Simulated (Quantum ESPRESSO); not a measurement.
**Magnetic state of ZrMnP from several starts**

A self-consistent run ends on one state, which hangs on the start. Several orders of ZrMnP are started in Quantum ESPRESSO and their energies compared.

Calculated with Quantum ESPRESSO 7.5; LDA; plane waves with GBRV 1.5 LDA potentials, no spin-orbit coupling.

## Step 1: The starting structure

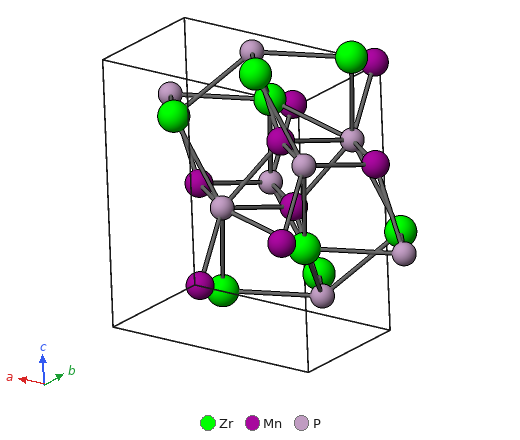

The cell as given, from a free direction (zirconium green, manganese purple, phosphorus pink). 1×2×1 cells are drawn.

Coordinates:

```cif
data_structure
_symmetry_space_group_name_H-M 'P 1'
_symmetry_Int_Tables_number 1
_cell_length_a 6.4484
_cell_length_b 3.6314
_cell_length_c 7.5877
_cell_angle_alpha 90.000
_cell_angle_beta 90.000
_cell_angle_gamma 90.000
_cell_volume 177.68
loop_
_atom_site_label
_atom_site_type_symbol
_atom_site_fract_x
_atom_site_fract_y
_atom_site_fract_z
_atom_site_occupancy
Zr1 Zr 0.03300 0.25000 0.32389 1
Zr2 Zr 0.53300 0.25000 0.17611 1
Zr3 Zr 0.46700 0.75000 0.82389 1
Zr4 Zr 0.96700 0.75000 0.67611 1
Mn5 Mn 0.86521 0.75000 0.05990 1
Mn6 Mn 0.63479 0.25000 0.55990 1
Mn7 Mn 0.36521 0.75000 0.44010 1
Mn8 Mn 0.13479 0.25000 0.94010 1
P9 P 0.76515 0.25000 0.87225 1
P10 P 0.26515 0.25000 0.62775 1
P11 P 0.23485 0.75000 0.12775 1
P12 P 0.73485 0.75000 0.37225 1
```

The cell comes from Materials Project 2023-11-01, a database of computed structures, and need not be the stable phase.

## Step 2: Run 1 (ferro ++++)

The signs are those of the starting moments on the seeded atoms, the atoms that are given a moment.

Contents of pw.in:

```
&CONTROL
  calculation = 'scf'
  prefix = 'pwscf'
  outdir = './tmp'
  pseudo_dir = './pseudo'
  disk_io = 'nowf'
/
&SYSTEM
  ibrav = 0
  celldm(1) = 8
  nat = 12
  ntyp = 3
  ecutwfc = 40
  ecutrho = 280
  nbnd = 88
  occupations = 'smearing'
  smearing = 'fd'
  degauss = 0.00734986
  nspin = 2
  starting_magnetization(1) = 0
  starting_magnetization(2) = 0.2333
  starting_magnetization(3) = 0
/
&ELECTRONS
  conv_thr = 2.4d-08
  electron_maxstep = 150
  mixing_beta = 0.3
/
ATOMIC_SPECIES
Zr     91.2240 zr_lda_v1.uspp.F.UPF
Mn     54.9380 mn_lda_v1.5.uspp.F.UPF
P      30.9738 p_lda_v1.5.uspp.F.UPF
CELL_PARAMETERS alat
   1.5232228394710    0.0000000000000    0.0000000000000
   0.0000000000000    0.8578013034148    0.0000000000000
   0.0000000000000    0.0000000000000    1.7923418738479
ATOMIC_POSITIONS crystal
Zr      0.0329961200    0.2500000000    0.3238858900
Zr      0.5329961200    0.2500000000    0.1761141100
Zr      0.4670038800    0.7500000000    0.8238858900
Zr      0.9670038800    0.7500000000    0.6761141100
Mn      0.8652108400    0.7500000000    0.0599014500
Mn      0.6347891600    0.2500000000    0.5599014500
Mn      0.3652108400    0.7500000000    0.4400985500
Mn      0.1347891600    0.2500000000    0.9400985500
P       0.7651463200    0.2500000000    0.8722521600
P       0.2651463100    0.2500000000    0.6277478400
P       0.2348536800    0.7500000000    0.1277478400
P       0.7348536800    0.7500000000    0.3722521600
K_POINTS automatic
4 8 4 0 0 0
```

Run with:

```sh
OMP_NUM_THREADS=1 mpirun -n 4 pw.x -nk 4 -in pw.in > pw.out
```

Output:

```text
Program PWSCF v.7.5 starts

     Message from routine setup:
     using ibrav=0 with symmetry is DISCOURAGED, use correct ibrav instead

     K-points division:     npool     =       4
     Subspace diagonalization in iterative solution of the eigenvalue problem:

     G-vector sticks info
     --------------------
     sticks:   dense  smooth     PW     G-vecs:    dense   smooth      PW
     Sum        1865    1063    317                94913    40947    6639

     Using Slab Decomposition

     bravais-lattice index     =            0
     lattice parameter (alat)  =       8.0000  a.u.
     unit-cell volume          =    1199.0601 (a.u.)^3
     number of atoms/cell      =           12
     number of atomic types    =            3
     number of electrons       =       128.00
     number of Kohn-Sham states=           88
     kinetic-energy cutoff     =      40.0000  Ry
     charge density cutoff     =     280.0000  Ry
     scf convergence threshold =      2.4E-08
     mixing beta               =       0.3000
     number of iterations used =            8  plain     mixing
     Exchange-correlation=  SLA  PZ   NOGX NOGC
                           (   1   1   0   0   0   0   0)

     celldm(1)=   8.000000  celldm(2)=   0.000000  celldm(3)=   0.000000
     celldm(4)=   0.000000  celldm(5)=   0.000000  celldm(6)=   0.000000

     crystal axes: (cart. coord. in units of alat)
               a(1) = (   1.523223   0.000000   0.000000 )
               a(2) = (   0.000000   0.857801   0.000000 )
               a(3) = (   0.000000   0.000000   1.792342 )

     reciprocal axes: (cart. coord. in units 2 pi/alat)
               b(1) = (  0.656503  0.000000  0.000000 )
               b(2) = (  0.000000  1.165771  0.000000 )
               b(3) = (  0.000000  0.000000  0.557929 )

     PseudoPot. # 1 for Zr read from file:
     zr_lda_v1.uspp.F.UPF
     Pseudo is Ultrasoft + core correction, Zval = 12.0
     Generated by new atomic code, or converted to UPF format
     Using radial grid of  887 points,  6 beta functions with:
                l(1) =   0
                l(2) =   0
                l(3) =   1
                l(4) =   1
                l(5) =   2
                l(6) =   2
     Q(r) pseudized with  6 coefficients,  rinner =    1.200   1.200   1.200
                                                       1.200   1.200

     PseudoPot. # 2 for Mn read from file:
     mn_lda_v1.5.uspp.F.UPF
     Pseudo is Ultrasoft + core correction, Zval = 15.0
     Generated by new atomic code, or converted to UPF format
     Using radial grid of  859 points,  6 beta functions with:
                l(1) =   0
                l(2) =   0
                l(3) =   1
                l(4) =   1
                l(5) =   2
                l(6) =   2
     Q(r) pseudized with  8 coefficients,  rinner =    0.950   0.950   0.950
                                                       0.950   0.950

     PseudoPot. # 3 for P  read from file:
     p_lda_v1.5.uspp.F.UPF
     Pseudo is Ultrasoft + core correction, Zval =  5.0
     Generated by new atomic code, or converted to UPF format
     Using radial grid of  903 points,  6 beta functions with:
                l(1) =   0
                l(2) =   0
                l(3) =   1
                l(4) =   1
                l(5) =   2
                l(6) =   2
     Q(r) pseudized with  8 coefficients,  rinner =    1.300   1.300   1.300
                                                       1.300   1.300

     atomic species   valence    mass     pseudopotential
     Zr               12.00    91.22400     Zr( 1.00)
     Mn               15.00    54.93800     Mn( 1.00)
     P                 5.00    30.97380     P ( 1.00)

     Starting magnetic structure
     atomic species   magnetization
     Zr              0.000
     Mn              0.233
     P               0.000

      8 Sym. Ops., with inversion, found ( 6 have fractional translation)

   Cartesian axes

     site n.     atom                  positions (alat units)
         1        Zr     tau(   1) = (   0.0502604   0.2144503   0.5805142  )
         2        Zr     tau(   2) = (   0.8118719   0.2144503   0.3156567  )
         3        Zr     tau(   3) = (   0.7113510   0.6433510   1.4766852  )
         4        Zr     tau(   4) = (   1.4729624   0.6433510   1.2118276  )
         5        Mn     tau(   5) = (   1.3179089   0.6433510   0.1073639  )
         6        Mn     tau(   6) = (   0.9669253   0.2144503   1.0035348  )
         7        Mn     tau(   7) = (   0.5562975   0.6433510   0.7888071  )
         8        Mn     tau(   8) = (   0.2053139   0.2144503   1.6849780  )
         9        P      tau(   9) = (   1.1654884   0.2144503   1.5633741  )
        10        P      tau(  10) = (   0.4038769   0.2144503   1.1251387  )
        11        P      tau(  11) = (   0.3577345   0.6433510   0.2289678  )
        12        P      tau(  12) = (   1.1193459   0.6433510   0.6672031  )

     number of k points=    45  Fermi-Dirac smearing, width (Ry)=  0.0073
                       cart. coord. in units 2pi/alat
        k(    1) = (   0.0000000   0.0000000   0.0000000), wk =   0.0078125
        k(    2) = (   0.0000000   0.0000000   0.1394823), wk =   0.0156250
        k(    3) = (   0.0000000   0.0000000  -0.2789646), wk =   0.0078125
        k(    4) = (   0.0000000   0.1457214   0.0000000), wk =   0.0156250
        k(    5) = (   0.0000000   0.1457214   0.1394823), wk =   0.0312500
        [... 40 further k-points ...]

     Dense  grid:    94913 G-vectors     FFT dimensions: (  72,  40,  80)

     Smooth grid:    40947 G-vectors     FFT dimensions: (  50,  30,  60)

     Check: negative core charge=   -0.000029
     Generating pointlists ...
     new r_m :   0.2601 (alat units)  2.0811 (a.u.) for type    1
     new r_m :   0.2335 (alat units)  1.8677 (a.u.) for type    2
     new r_m :   0.2335 (alat units)  1.8677 (a.u.) for type    3

     Initial potential from superposition of free atoms

     starting charge     125.9920, renormalised to     128.0000

     negative rho (up, down):  1.205E-01 1.207E-01
     Starting wfcs are  120 randomized atomic wfcs

     Self-consistent Calculation

     iteration #  1     ecut=    40.00 Ry     beta= 0.30
     Davidson diagonalization with overlap
     ethr =  1.00E-02,  avg # of iterations =  2.1

     negative rho (up, down):  1.200E-01 1.199E-01

     total energy              =   -1304.61384355 Ry
     estimated scf accuracy    <       2.34674929 Ry

     total magnetization       =     8.23 Bohr mag/cell
     absolute magnetization    =    10.00 Bohr mag/cell

     iteration #  2     ecut=    40.00 Ry     beta= 0.30
     Davidson diagonalization with overlap
     ethr =  1.83E-03,  avg # of iterations =  2.3

     negative rho (up, down):  1.204E-01 1.202E-01

     total energy              =   -1304.58090903 Ry
     estimated scf accuracy    <       5.46813049 Ry

     total magnetization       =     7.73 Bohr mag/cell
     absolute magnetization    =     9.15 Bohr mag/cell

     iteration #  3     ecut=    40.00 Ry     beta= 0.30
     Davidson diagonalization with overlap
     ethr =  1.83E-03,  avg # of iterations =  1.3

     negative rho (up, down):  1.209E-01 1.204E-01

     total energy              =   -1305.11717755 Ry
     estimated scf accuracy    <       0.34547862 Ry

     total magnetization       =     8.30 Bohr mag/cell
     absolute magnetization    =    10.19 Bohr mag/cell

     [... further iterations left out ...]

     iteration # 11     ecut=    40.00 Ry     beta= 0.30
     Davidson diagonalization with overlap
     ethr =  6.01E-09,  avg # of iterations = 11.3

     negative rho (up, down):  1.216E-01 1.210E-01

     total energy              =   -1305.17341779 Ry
     estimated scf accuracy    <       0.00000193 Ry

     total magnetization       =     7.47 Bohr mag/cell
     absolute magnetization    =     8.56 Bohr mag/cell

     iteration # 12     ecut=    40.00 Ry     beta= 0.30
     Davidson diagonalization with overlap
     ethr =  1.51E-09,  avg # of iterations =  3.9

     negative rho (up, down):  1.216E-01 1.210E-01

     total energy              =   -1305.17341977 Ry
     estimated scf accuracy    <       0.00000025 Ry

     total magnetization       =     7.46 Bohr mag/cell
     absolute magnetization    =     8.54 Bohr mag/cell

     iteration # 13     ecut=    40.00 Ry     beta= 0.30
     Davidson diagonalization with overlap
     ethr =  1.92E-10,  avg # of iterations =  3.9

     negative rho (up, down):  1.216E-01 1.210E-01

     total energy              =   -1305.17341986 Ry
     estimated scf accuracy    <       0.00000008 Ry

     total magnetization       =     7.46 Bohr mag/cell
     absolute magnetization    =     8.54 Bohr mag/cell

     iteration # 14     ecut=    40.00 Ry     beta= 0.30
     Davidson diagonalization with overlap
     ethr =  6.00E-11,  avg # of iterations =  2.7

     negative rho (up, down):  1.216E-01 1.210E-01

     Magnetic moment per site  (integrated on atomic sphere of radius R)
     atom   1 (R=0.260)  charge=  9.2628  magn= -0.0518
     atom   2 (R=0.260)  charge=  9.2628  magn= -0.0518
     atom   3 (R=0.260)  charge=  9.2628  magn= -0.0518
     atom   4 (R=0.260)  charge=  9.2628  magn= -0.0518
     atom   5 (R=0.233)  charge= 13.1519  magn=  1.8427
     atom   6 (R=0.233)  charge= 13.1519  magn=  1.8427
     atom   7 (R=0.233)  charge= 13.1519  magn=  1.8427
     atom   8 (R=0.233)  charge= 13.1519  magn=  1.8427
     atom   9 (R=0.233)  charge=  3.0451  magn= -0.0122
     atom  10 (R=0.233)  charge=  3.0451  magn= -0.0122
     atom  11 (R=0.233)  charge=  3.0451  magn= -0.0122
     atom  12 (R=0.233)  charge=  3.0451  magn= -0.0122

     End of self-consistent calculation

     [... lines left out ...]
     the Fermi energy is    15.8453 ev

!    total energy              =   -1305.17341990 Ry
     estimated scf accuracy    <          3.2E-09 Ry
     smearing contrib. (-TS)   =      -0.01512177 Ry
     internal energy E=F+TS    =   -1305.15829813 Ry

     The total energy is F=E-TS. E is the sum of the following terms:
     one-electron contribution =    -518.99409621 Ry
     hartree contribution      =     326.37325443 Ry
     xc contribution           =    -200.55608134 Ry
     ewald contribution        =    -911.98137502 Ry

     total magnetization       =     7.46 Bohr mag/cell
     absolute magnetization    =     8.54 Bohr mag/cell

     convergence has been achieved in  14 iterations

=------------------------------------------------------------------------------=
   JOB DONE.
=------------------------------------------------------------------------------=
```

The job ended after 5.7 min (4 MPI ranks of Arm Neoverse V2, shared host; peak memory 1.5 GiB; 23 min of CPU time).

Spin moment in the atom's sphere by atom:

```csv
atom,spin moment in the atom's sphere (μB)
Zr1,-0.05
Zr2,-0.05
Zr3,-0.05
Zr4,-0.05
Mn5,1.84
Mn6,1.84
Mn7,1.84
Mn8,1.84
P9,-0.01
P10,-0.01
P11,-0.01
P12,-0.01
```

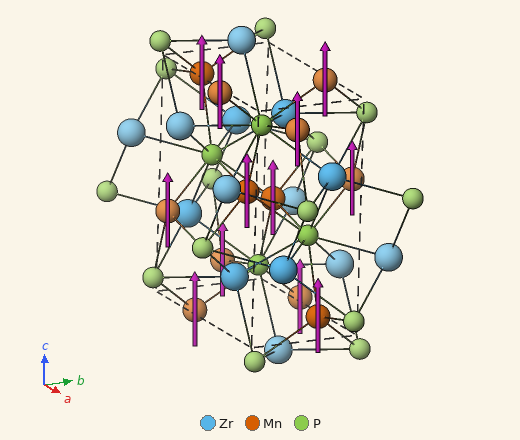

Spin moment in the atom's sphere as arrows, the longest 1.84 μB. Up and down stand for the sign. Arrows give size and sign along the axis of quantisation, drawn up and down the page. Some periodic images of atoms are drawn too.

Read from the output:

```
smearing term TS       : 0.2057 eV
magnetization          : 7.461 μB
absolute magnetization : 8.54 μB
final state            : ferromagnetic
```

(Continued in part 2 of 2.)

[Logs and program files are shortened in this print: banners, set-up blocks, solver, clock and traceback lines can be left out without a mark of their own.]

[Logs are printed without paths, hosts, clocks, repeated set-up lines and the standing remarks that a program may print on its own settings, such as how far it seeks lower states.]

[Hosts, paths, dates, database ids (printed as entryN), source tags and the programs' standing remarks are cut or masked in the printed files.]

[Where a cell is said to come from a database of computed structures, the database is the Materials Project.]
